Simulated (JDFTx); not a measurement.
# Wannier calculation of PtSe2

The run: wannier calculation of PtSe2 (P-3m1, 3 atoms in the cell). Method and program: Kohn-Sham DFT of a periodic cell, LDA, DFT+U, PseudoDojo-SR-LDA-0.4.1-stringent, no spin polarisation (JDFTx 1.7.0 (patched build)).

The structure derives from an entry of the Crystallography Open Database.

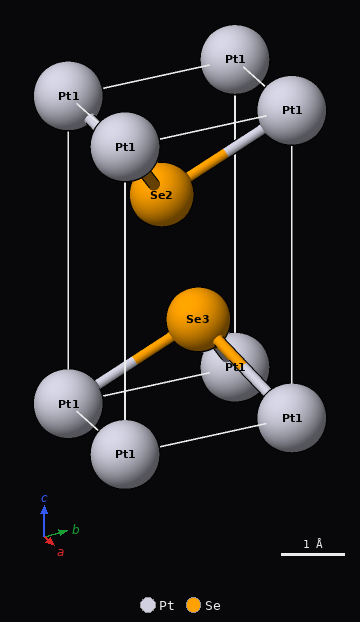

Figure 1. The structure as given in the input (ball-and-stick view of the cell of the calculation, seen slightly off an axis; atoms are numbered from 1 in the order of the input).

## Input
```
include PtSe2.lattice
coords-type Lattice
include PtSe2.ionpos

ion-species pseudo/Pt.upf
ion-species pseudo/Se.upf
elec-cutoff 52 416
elec-ex-corr lda-PW
kpoint-folding 4 4 2
elec-smearing Fermi 0.00091873305
elec-n-bands 60
add-U Pt d 0.146997
forces-output-coords Cartesian

wannier-initial-state run.$VAR
wannier-dump-name wannier.$VAR
wannier localizationMeasure FiniteDifference addAtomicOrbitals yes ignorePtillGroup 12 projectionThresholds 0.05 0.95 saveWfnsRealSpace no
wannier-minimize nIterations 1000 energyDiffThreshold 1e-6
```

Machine: 1 thread of Arm Neoverse V2, 24 GiB of memory available, shared host.

Run as:
```bash
wannier -c 1 -i wannier.in -o wannier.out
```

## What the program printed
```
*************** JDFTx 1.7.0 (patched build) ***************

Input parsed successfully to the following command list (including defaults):
[... the input with its defaults ...]

---------- Setting up symmetries ----------

Found 24 point-group symmetries of the bravais lattice
Found 12 space-group symmetries with basis
Applied RMS atom displacement 3.31743e-10 bohrs to make symmetries exact.

---------- Initializing the Grid ----------
R =
[      7.03734     -3.51867            0  ]
[            0      6.09452            0  ]
[            0            0      9.56579  ]
unit cell volume = 410.269
G =
[   0.892835   0.515479         -0  ]
[          0    1.03096          0  ]
[          0         -0   0.656839  ]
Minimum fftbox size, Smin = [  68  68  88  ]
Chosen fftbox size, S = [  70  70  90  ]

---------- Initializing tighter grid for wavefunction operations ----------
R =
[      7.03734     -3.51867            0  ]
[            0      6.09452            0  ]
[            0            0      9.56579  ]
unit cell volume = 410.269
G =
[   0.892835   0.515479         -0  ]
[          0    1.03096          0  ]
[          0         -0   0.656839  ]
Minimum fftbox size, Smin = [  48  48  64  ]
Chosen fftbox size, S = [  48  48  64  ]

---------- Exchange Correlation functional ----------
Initalized Slater LDA exchange.
Initalized Perdew-Wang LDA correlation.

---------- Setting up pseudopotentials ----------
Width of ionic core gaussian charges (only for fluid interactions / plotting) set to 0

Reading pseudopotential file 'pseudo/Pt.upf':
  'Pt' pseudopotential, 'SLA  PW   NOGX NOGC' functional
  Generated using ONCVPSP code by D. R. Hamann
  18 valence electrons, 4 orbitals, 8 projectors, 1001 radial grid points, with lMax = 3
    5S    l: 0   occupation:  2.0   eigenvalue: -3.755851
    5P    l: 1   occupation:  6.0   eigenvalue: -2.068476
    5D    l: 2   occupation:  9.0   eigenvalue: -0.234291
    6S    l: 0   occupation:  1.0   eigenvalue: -0.219088
  Core radius for overlap checks: 1.88 bohrs.

Reading pseudopotential file 'pseudo/Se.upf':
  'Se' pseudopotential, 'SLA  PW   NOGX NOGC' functional
  Generated using ONCVPSP code by D. R. Hamann
  24 valence electrons, 5 orbitals, 6 projectors, 1001 radial grid points, with lMax = 2
    3S    l: 0   occupation:  2.0   eigenvalue: -7.815295
    3P    l: 1   occupation:  6.0   eigenvalue: -5.611712
    3D    l: 2   occupation: 10.0   eigenvalue: -1.961952
    4S    l: 0   occupation:  2.0   eigenvalue: -0.642496
    4P    l: 1   occupation:  4.0   eigenvalue: -0.244581
  Core radius for overlap checks: 1.56 bohrs.

Initialized 2 species with 3 total atoms.

Folded 1 k-points by 4x4x2 to 32 k-points.

---------- Setting up k-points, bands, fillings ----------
Reduced to 8 k-points under symmetry.
Computing the number of bands and number of electrons
Reading initial fillings from 'run.fillings'.
nElectrons:  66.000000   nBands: 60   nStates: 8

----- Setting up reduced wavefunction bases (one per k-point) -----
average nbasis = 7347.281 , ideal nbasis = 7347.976

---------- Setting up ewald sum ----------
Optimum gaussian width for ewald sums = 2.468384 bohr.
Real space sum over 1089 unit cells with max indices [  5  5  4  ]
Reciprocal space sum over 2535 terms with max indices [  6  6  7  ]

---------- Allocating electronic variables ----------
Reading eigenvalues from 'run.eigenvals'.
Initializing wave functions:  reading from 'run.wfns'

----- Initializing Supercell corresponding to k-point mesh -----
Lattice vector linear combinations in supercell:
[   4   0   0  ]
[   0   4   0  ]
[   0   0   2  ]
Supercell lattice vectors:
[  28.1494  -14.0747  0  ]
[  0  24.3781  0  ]
[  0  0  19.1316  ]

---------- Initializing Wannier Function solver ----------

Adding atomic orbitals as trial orbitals (ignoring semicore orbitals):
  Added 6 orbitals each for 1 Pt atoms.
  Added 9 orbitals each for 2 Se atoms.
  Ignored 9 semicore bands overall.
  Ignored 3 outer-p bands overall.

---------- Initializing supercell grid for Wannier functions ----------
Setting up finite difference formula on k-mesh ... found a 8 neighbour formula.
nbasis = 10181 for k = [   0.000   0.000   0.000  ]

Computing initial overlaps ... done.
WannierMinimize: Iter:   0  Omega:  8.226419272934523e+01  |grad|_K:  2.509e+00
WannierMinimize: Iter:   1  Omega:  8.104511099699120e+01  |grad|_K:  3.164e+00  alpha:  1.000e+00  linmin:  4.997e-01
WannierMinimize: Iter:   2  Omega:  7.993526984103681e+01  |grad|_K:  1.391e+00  alpha:  1.000e+00  linmin:  4.273e-01
WannierMinimize: Iter:   3  Omega:  7.976802312005456e+01  |grad|_K:  4.354e-01  alpha:  1.000e+00  linmin:  8.818e-02
WannierMinimize: Iter:   4  Omega:  7.974011992523081e+01  |grad|_K:  2.769e-01  alpha:  1.000e+00  linmin: -8.109e-01
WannierMinimize: Iter:   5  Omega:  7.970652552530009e+01  |grad|_K:  1.646e-01  alpha:  1.000e+00  linmin: -2.434e-01
WannierMinimize: Iter:   6  Omega:  7.969727883340501e+01  |grad|_K:  2.558e-01  alpha:  1.000e+00  linmin:  3.067e-02
WannierMinimize: Iter:   7  Omega:  7.968641155734507e+01  |grad|_K:  1.809e-01  alpha:  1.000e+00  linmin: -4.453e-01
WannierMinimize: Iter:   8  Omega:  7.965928700316275e+01  |grad|_K:  3.574e-01  alpha:  1.000e+00  linmin: -1.870e-01
WannierMinimize: Iter:   9  Omega:  7.956476873291663e+01  |grad|_K:  1.183e+00  alpha:  1.000e+00  linmin: -5.079e-02
[... 241 further cycles ...]
WannierMinimize: Iter: 251  Omega:  7.302985480485737e+01  |grad|_K:  1.965e-03  alpha:  1.000e+00  linmin: -8.207e-02
WannierMinimize: Iter: 252  Omega:  7.302985361757813e+01  |grad|_K:  2.202e-03  alpha:  1.000e+00  linmin: -9.709e-02
WannierMinimize: Iter: 253  Omega:  7.302985201689170e+01  |grad|_K:  4.204e-03  alpha:  1.000e+00  linmin:  2.058e-02
WannierMinimize: Iter: 254  Omega:  7.302985006583825e+01  |grad|_K:  1.780e-03  alpha:  1.000e+00  linmin: -7.416e-02
WannierMinimize: Iter: 255  Omega:  7.302984899426937e+01  |grad|_K:  1.617e-03  alpha:  1.000e+00  linmin: -3.008e-01
WannierMinimize: Iter: 256  Omega:  7.302984715293981e+01  |grad|_K:  2.345e-03  alpha:  1.000e+00  linmin: -9.075e-02
WannierMinimize: Iter: 257  Omega:  7.302984590748628e+01  |grad|_K:  3.180e-03  alpha:  1.000e+00  linmin:  4.729e-03
WannierMinimize: Iter: 258  Omega:  7.302984463601733e+01  |grad|_K:  1.372e-03  alpha:  1.000e+00  linmin: -5.974e-02
WannierMinimize: Iter: 259  Omega:  7.302984410053642e+01  |grad|_K:  9.315e-04  alpha:  1.000e+00  linmin: -1.531e-01
WannierMinimize: Iter: 260  Omega:  7.302984367376418e+01  |grad|_K:  1.198e-03  alpha:  1.000e+00  linmin: -9.769e-02
WannierMinimize: Converged (|Delta Omega|<1.000000e-06 for 2 iters).

Optimum spread:
	Omega:  7.302984367376418e+01
	OmegaI: 6.197089772249366e+01

Centers in lattice coords:
	[ 3.21794e-06 -1.85756e-06 3.82155e-07 ] spread: 9.71137 bohr^2
	[ 1.27491e-06 -1.97433e-07 -2.93305e-08 ] spread: 3.65654 bohr^2
	[ 1.2756e-07 -5.899e-08 8.57274e-08 ] spread: 3.51609 bohr^2
	[ 5.52481e-07 -9.50347e-08 2.84416e-08 ] spread: 3.53514 bohr^2
	[ 2.36144e-07 1.01418e-08 8.24347e-08 ] spread: 3.51611 bohr^2
	[ 2.93847e-07 -1.90907e-07 5.33334e-08 ] spread: 3.65747 bohr^2
	[ 0.666869 0.333599 0.85546 ] spread: 4.63156 bohr^2
	[ 0.585762 0.171821 0.718727 ] spread: 4.63587 bohr^2
	[ 0.585656 0.41373 0.718473 ] spread: 4.63053 bohr^2
	[ 0.828047 0.41373 0.718307 ] spread: 4.62798 bohr^2
	[ 0.663625 0.325882 0.750108 ] spread: 0.853805 bohr^2
	[ 0.666741 0.333461 0.753253 ] spread: 0.770524 bohr^2
	[ 0.666477 0.333104 0.742095 ] spread: 0.945296 bohr^2
	[ 0.666809 0.333368 0.753185 ] spread: 0.767846 bohr^2
	[ 0.669969 0.341242 0.750038 ] spread: 0.855146 bohr^2
	[ 0.333272 0.666372 0.144509 ] spread: 4.63047 bohr^2
	[ 0.413942 0.828159 0.28125 ] spread: 4.63665 bohr^2
	[ 0.171931 0.586274 0.281565 ] spread: 4.63014 bohr^2
	[ 0.414335 0.586324 0.281711 ] spread: 4.62861 bohr^2
	[ 0.337712 0.674121 0.249889 ] spread: 0.853831 bohr^2
	[ 0.333284 0.666541 0.246752 ] spread: 0.770336 bohr^2
	[ 0.333378 0.666897 0.257907 ] spread: 0.945322 bohr^2
	[ 0.333425 0.66663 0.246816 ] spread: 0.767794 bohr^2
	[ 0.328744 0.658748 0.24996 ] spread: 0.85542 bohr^2
Dumping 'wannier.mlwfH' ... done. Relative discarded imaginary part: 1.190968e-05
Done!
```

## Results in brief

| quantity | value |
| --- | --- |
| outcome | converged |
| space group (tolerance 0.01 Å) | P-3m1 (164) |
| wall time | 7.3 s |
| peak memory | 0.13 GiB |

Points of doubt noted for this run: coarse mesh; may be a local minimum. Spin–orbit coupling is left out, which matters for Pt. The k-point mesh is coarse for a cell of this size, so the results may not be converged.
